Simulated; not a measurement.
# MoS₂ and MoTe₂: how the bands change down the column

MoS₂ and MoTe₂ in single layers of one structure, both calculated with the PBEsol functional and spin–orbit coupling. They differ in one element alone, S and Te, which stand in one column of the periodic table. Each panel has its zero at its own valence-band top.

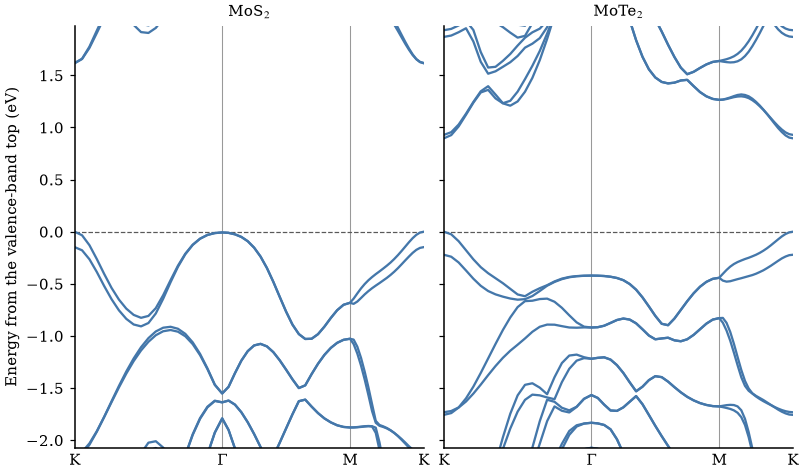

| compound | a (Å) | gap on the path (eV) | kind | valence top | conduction bottom |
| --- | --- | --- | --- | --- | --- |
| MoS₂ | 3.17 | 1.62 | direct | K | K |
| MoTe₂ | 3.56 | 0.90 | direct | K | K |

From MoS₂ to MoTe₂ the gap falls, from 1.62 to 0.90 eV. Both gaps are direct on this path. Spin–orbit coupling is included.

What the underlying runs cost (SCF and bands, PBEsol, spin-orbit, 3 atoms, k-mesh 12×12×1, cutoff 420 eV), on shared hosts:

| formula | hardware | wall time |
| --- | --- | --- |
| MoS2 | 4 threads of Intel Xeon Platinum 8488C (Sapphire Rapids) | 28 s |
| Te2Mo | 2 threads of Arm Neoverse V2 | 2.5 min |
